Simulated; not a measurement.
**Single-point calculation of HgTe**

HgTe (P3₁21, 6 atoms in the cell), computed with DFT PBEsol, scalar-relativistic, plane waves, PAW, no spin polarisation.

The structure derives from a Materials Project entry. Figures and captions count atoms from 1; the log counts them from 0 in places.

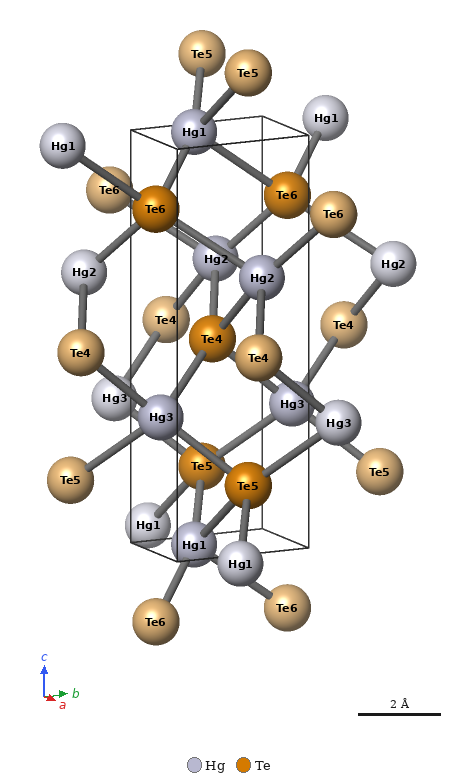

*The structure as given in the input (ball-and-stick view of the cell of the calculation, seen slightly off an axis; neighbours outside the cell are drawn fainter; atoms are numbered from 1 in the order of the input). An atom can appear more than once, as a periodic image.*

Input
```yaml
crystal:
  lattice:
    - [4.5129126942, 0.0, 0.0]
    - [-2.2564563471, 3.9082970383, 0.0]
    - [0.0, 0.0, 10.1563180458]
  atoms:
    - { symbol: Hg, position: [0.3556896046, 0.3556896046, 0.0] }
    - { symbol: Hg, position: [0.0, 0.6443103954, 0.6666666667] }
    - { symbol: Hg, position: [0.6443103954, 0.0, 0.3333333333] }
    - { symbol: Te, position: [0.4587185847, 0.4587185847, 0.5] }
    - { symbol: Te, position: [0.0, 0.5412814153, 0.1666666667] }
    - { symbol: Te, position: [0.5412814153, 0.0, 0.8333333333] }
basis:
  ecutwfc: 420
kpoints:
  mp_grid: { grid: [12, 12, 4] }
hamiltonian:
  xc: pbesol
scf:
  occupations: { method: gaussian, width: 0.03 }
output:
  forces: true
  stress: true
  eigenvalues: true
```

Launched with:
```bash
dft run input.yaml --threads 1 --pin off --max-ram 2560MiB --backend cpu --events-out ev --progress --plain --runs-dir out
```

What the program printed
```
Engine: dft, x86_64-unknown-linux-gnu
Pseudopotentials: kind: paw
Pseudopotential: Hg, paw, valence charge 20, recommended cutoff 420 eV (normal), Hg.paw
Pseudopotential: Te, paw, valence charge 16, recommended cutoff 420 eV (normal), Te.paw
Functional definition: PBEsol
  exchange = pbesol_x
  correlation = pbesol_c
Crystal: 6 atoms, lattice volume = 179.135 Å³
Basis set: ecut = 420 eV, 3495 PW (Γ), exchange–correlation on 64×64×144 points (8 copies of the dense FFT grid, shifted against one another)
Bands: 65, of which v1, the nominal top of the filled ones, is band 54 counted from 1 (53 counted from 0)
Symmetry: 6 space group operations
Space group: P3121 (ITA 152), of the structure as read, at distance tolerance 5.6e-5 Å
k-points: 69 of 576 (time reversal used)
Non-local potential: Hg, projectors of the file, l = 0: 3, l = 1: 2, l = 2: 2, l = 3: 1
Non-local potential: Te, projectors of the file, l = 0: 2, l = 1: 2, l = 2: 2, l = 3: 2
PAW form: soft (Blöchl's): semilocal exchange-correlation on the pseudo side does not see the compensation charge
PAW frozen core: Hg, regenerated for the run's functional, and the local potential with it (the file was generated under x = pbe(κ = 0.804, μ = 0.2195149727645171), c = pbe(β = 0.06672455060314922))
PAW frozen core: Te, regenerated for the run's functional, and the local potential with it (the file was generated under x = pbe(κ = 0.804, μ = 0.2195149727645171), c = pbe(β = 0.06672455060314922))
PAW one-centre angular grid: Hg, 590 points (default); XC on 64 Gauss nodes
PAW one-centre angular grid: Te, 590 points (default); XC on 64 Gauss nodes
Initial density: superposition of atomic densities (neutral atoms: chi_scale 0, normalization atom), corrected by the library's trained network
Initial wavefunctions: pseudopotential atomic-orbital guess
Functional: x = pbesol(κ = 0.804, μ = 0.12345679012345678), c = pbesol(β = 0.046)
SCF iter   1: F=—  HF=-61709.220570 eV  |F-HF|=—  |Δ(HF+E_count)|=         —  Δρ=2.36e-3  dr2=1.14e-2  ethr=1.77e-3  ⟨swp⟩=6.8  Hψ=17493  notcnv=0  defer=60
preconditioner: auto → Resta (q_TF=auto, 2.508 Å⁻¹)  ε∞=5.0  [insulator: Δε(μ)=0.350 eV  Ē_g=10.214 eV  σ=0.030 eV  W_gap=1.00  n_scr=50 (ndim 8)  ℏωp=20.4 eV  f_vac=0.043  D(μ)=0.00/eV (n_scr^D=0)  ε∞_Penn≈5.0]
SCF iter   2: F=—  HF=-61709.217766 eV  |F-HF|=—  |Δ(HF+E_count)|=   2.80e-3  Δρ=1.18e-3  dr2=3.23e-3  ethr=1.05e-5  ⟨swp⟩=3.0  Hψ=10163  notcnv=0  defer=326
SCF iter   3: F=—  HF=-61709.217357 eV  |F-HF|=—  |Δ(HF+E_count)|=   4.09e-4  Δρ=2.94e-4  dr2=2.20e-4  ethr=2.99e-6  ⟨swp⟩=2.0  Hψ=5981  notcnv=0  defer=188
automatic band count: iteration 3 solves 63 bands in place of 65: the levels show a gap, and the empty bands left out lie too high to hold charge; the band table lists the bands solved (type scf.n_extra_bands for more)
SCF iter   4: F=—  HF=-61709.217421 eV  |F-HF|=—  |Δ(HF+E_count)|=   6.39e-5  Δρ=9.23e-5  dr2=2.36e-5  ethr=2.04e-7  ⟨swp⟩=3.0  Hψ=7002  notcnv=0  defer=188
SCF iter   5: F=—  HF=-61709.217649 eV  |F-HF|=—  |Δ(HF+E_count)|=   2.28e-4  Δρ=2.90e-5  dr2=1.92e-6  ethr=2.19e-8  ⟨swp⟩=2.0  Hψ=5997  notcnv=0  defer=188
SCF iter   6: F=—  HF=-61709.217650 eV  |F-HF|=—  |Δ(HF+E_count)|=   1.01e-6  Δρ=9.71e-6  dr2=1.66e-7  ethr=1.77e-9  ⟨swp⟩=2.0  Hψ=5785  notcnv=0  defer=188
SCF iter   7: F=-61709.217650 eV  HF=-61709.217650 eV  |F-HF|=2.36e-9  |Δ(HF+E_count)|=   9.16e-8  Δρ=1.99e-6  dr2=8.07e-9  ethr=9.26e-11  ⟨swp⟩=9.2  Hψ=17878  notcnv=0
SCF 1 converged in 7 iterations: F = -61709.217650 eV  dr2 = 8.07e-9
  greatest PAW one-centre occupation: 1.000 electrons in one spin orbital (limit 2), on the Hg atom at site 2 (counted from 0), in its partial waves of l = 0
SCF converged after 7 iterations
Free energy (F): -61709.217650 eV
Harris-Foulkes:  -61709.217650 eV  (|F-HF|=2.36e-9)
Internal energy: -61709.217650 eV  (E = F + TS)
E sigma→0 (E₀):  -61709.217650 eV
Fermi energy:    10.532062 eV
--- Per-component energies (eV) ---
  E_band       = -2138.142323
  E_kinetic    = 2353.453309
  E_local      = -12703.374754  (includes V_loc(G=0)·N_el)
  E_nonlocal   = -695.047566
  E_hartree    = 6237.481379
  E_xc         = -1026.470385
  E_vxc        = -1096.962179  (∫ρ·V_xc dr)
  E_paw        = -43155.792664  (= ΣΔE_a)
  E_vpaw       = -2471.180576  (= ΣTr[D̂ρ^β])
  E_aug_tail   = 0.002161  (compensation charges beyond the density's cutoff)
  E_ewald      = -12721.579528
  E_core_change = 2.110399  (= ΣΔE_core)
  E_smearing   = -0.000000  (= −TS)
  E_closure    = 0.000000  (closes the sum)
  Σ components = -61709.217650   (vs F -61709.217650, Δ=0.00e0)
--- Forces (eV/Å), atoms counted from 1 ---
  atom   1  Hg     0.00161332     0.00279435    -0.00000000
  atom   2  Hg     0.00161332    -0.00279435    -0.00000000
  atom   3  Hg    -0.00322664     0.00000000    -0.00000000
  atom   4  Te     0.00070426     0.00121982    -0.00000000
  atom   5  Te     0.00070426    -0.00121982     0.00000000
  atom   6  Te    -0.00140852    -0.00000000     0.00000000
  max |Σ_I F_I| component: 9.89e-17 eV/Å
--- Stress (GPa, compression-positive) ---
       -0.011169      -0.000000       0.000000
        0.000000      -0.011169       0.000000
        0.000000       0.000000      -0.011151
  P = ⅓ Tr σ = -0.0112 GPa (-0.112 kbar)
--- Band table (eV; the first three rows and the last of 69) ---
  k-point 0: bands = ["-104.6164", "-104.6164", "-104.6164", "-53.0880", "-53.0880", "-53.0879", "-52.9712", "-52.9712", "-52.9712", "-52.9705", "-52.9705", "-52.9704", "-26.3975", "-26.3975", "-26.3967", "-26.3963", "-26.3963", "-26.3961", "-26.3427", "-26.3427", "-26.3427", "-26.2973", "-26.2971", "-26.2971", "-26.2944", "-26.2944", "-26.2941", "-1.9454", "-1.0187", "-1.0187", "2.8992", "2.8992", "3.1465", "3.1499", "3.1499", "3.2926", "3.4325", "3.4325", "3.4497", "3.5894", "3.5894", "3.6022", "3.6723", "3.6723", "3.6900", "5.6071", "5.6071", "8.5618", "8.7836", "9.1424", "9.1424", "10.1129", "10.1129", "10.1359", "10.7081", "12.4250", "12.4250", "13.5838", "13.5838", "14.3704", "14.7693", "14.7693", "15.7112"]
  k-point 1: bands = ["-104.6164", "-104.6164", "-104.6164", "-53.0880", "-53.0880", "-53.0879", "-52.9712", "-52.9712", "-52.9712", "-52.9706", "-52.9705", "-52.9704", "-26.3975", "-26.3974", "-26.3969", "-26.3967", "-26.3960", "-26.3960", "-26.3427", "-26.3427", "-26.3426", "-26.2973", "-26.2972", "-26.2971", "-26.2945", "-26.2943", "-26.2941", "-1.8782", "-1.3810", "-0.6907", "2.6862", "3.0100", "3.1154", "3.1266", "3.2490", "3.3167", "3.4004", "3.4428", "3.4473", "3.5593", "3.5880", "3.6279", "3.6669", "3.6881", "3.6968", "5.1648", "6.3102", "8.0540", "8.8783", "9.1074", "9.1164", "10.0281", "10.1481", "10.2744", "11.0445", "12.1985", "12.4090", "13.1752", "14.2793", "14.3828", "14.6177", "15.1098", "15.8065"]
  k-point 2: bands = ["-104.6164", "-104.6164", "-104.6164", "-53.0880", "-53.0880", "-53.0880", "-52.9712", "-52.9712", "-52.9712", "-52.9706", "-52.9704", "-52.9704", "-26.3972", "-26.3972", "-26.3971", "-26.3970", "-26.3959", "-26.3959", "-26.3427", "-26.3427", "-26.3426", "-26.2972", "-26.2972", "-26.2970", "-26.2945", "-26.2942", "-26.2942", "-1.6830", "-1.6830", "-0.5494", "2.5699", "3.0629", "3.0629", "3.1302", "3.3245", "3.3245", "3.3829", "3.4377", "3.4377", "3.5649", "3.5649", "3.6371", "3.6752", "3.6995", "3.6995", "5.0163", "7.1786", "7.1786", "8.9958", "8.9958", "9.0986", "10.0749", "10.0749", "10.3560", "11.6898", "11.6898", "12.3489", "13.0688", "14.4107", "14.4107", "15.3764", "15.3841", "15.3841"]
  k-point 68: bands = ["-104.6164", "-104.6164", "-104.6164", "-53.0881", "-53.0880", "-53.0880", "-52.9713", "-52.9713", "-52.9713", "-52.9705", "-52.9705", "-52.9705", "-26.3976", "-26.3971", "-26.3971", "-26.3963", "-26.3958", "-26.3958", "-26.3422", "-26.3422", "-26.3422", "-26.2971", "-26.2969", "-26.2969", "-26.2944", "-26.2944", "-26.2937", "-0.9384", "-0.9384", "-0.7947", "2.7137", "3.2732", "3.2732", "3.3344", "3.3918", "3.3922", "3.3922", "3.4846", "3.4846", "3.6842", "3.6842", "3.6851", "3.8057", "3.8653", "3.8653", "4.9779", "5.5323", "5.5323", "7.3765", "7.3765", "7.7015", "7.7015", "8.2305", "9.3818", "12.0942", "12.4578", "12.4578", "14.1606", "14.4368", "14.4368", "15.9491", "16.5130", "16.5130"]
```

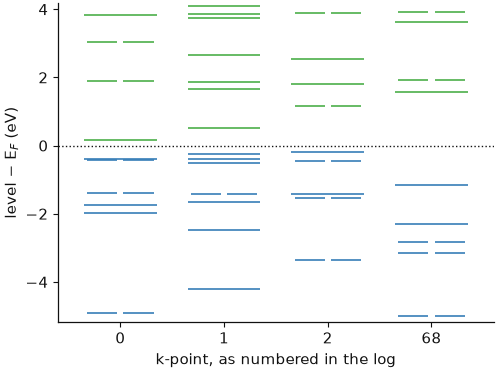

*Kohn–Sham levels near the Fermi level (dotted) at the few k-points that the log prints; levels within 0.02 eV of each other stand side by side.*

Among these points the highest filled and lowest empty levels are 0.35 eV apart, which is the gap on the mesh.

Results in brief

```json
{"quantity": "outcome", "value": "converged"}
{"quantity": "space group (tolerance 0.01 Å)", "value": "P3₁21 (152)"}
{"quantity": "electrons treated", "value": "108"}
{"quantity": "free energy", "value": "−61709.2176 eV"}
{"quantity": "Fermi energy", "value": "10.532 eV"}
{"quantity": "gap on the k-point mesh", "value": "0.35 eV"}
{"quantity": "pressure", "value": "−0.01 GPa"}
{"quantity": "largest force (length of the vector)", "value": "0.003 eV/Å"}
{"quantity": "hardware", "value": "1 thread of Intel Xeon @ 2.50GHz (Skylake/Cascade Lake), 189 GiB of memory available, shared host"}
{"quantity": "wall time", "value": "99 s"}
{"quantity": "peak memory", "value": "0.79 GiB"}
```

Remarks

Spin–orbit coupling is left out, which matters for Hg.
